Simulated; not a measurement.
# F interstitial in MgO: how the atoms around it move

An F interstitial in MgO, a crystal with space group Fm3̄m: charge state −1, in a supercell of 55 atoms. The atoms were relaxed with r²SCAN.

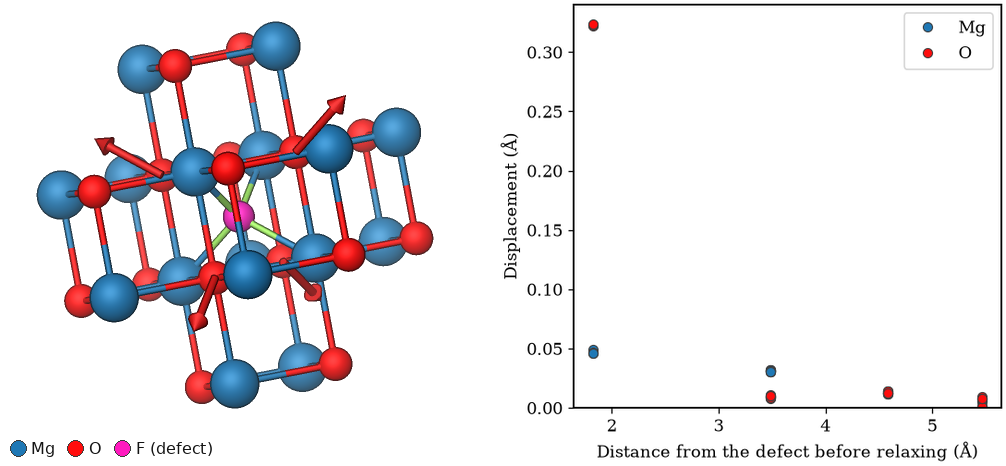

Left: the surroundings of the defect before relaxing, with arrows 5 times as long as the displacements. Right: how far each other atom moves.

The nearest neighbours of the F atom are four O and four Mg. Their distance from it grows from 1.82 to 2.01 Å on average. They don't all do so alike: afterwards they lie between 1.87 and 2.15 Å away. The largest displacement of another atom is 0.32 Å; beyond 4.5 Å, half the shortest distance between a defect and its periodic image, no atom moves by more than 0.02 Å.

The run (relaxation of atoms, r2SCAN, Mg27O27F, 55 atoms, charge -1, k-mesh 1×1×1, cutoff 500 eV) took 93 s on 4 threads of Arm Neoverse V1, shared host.
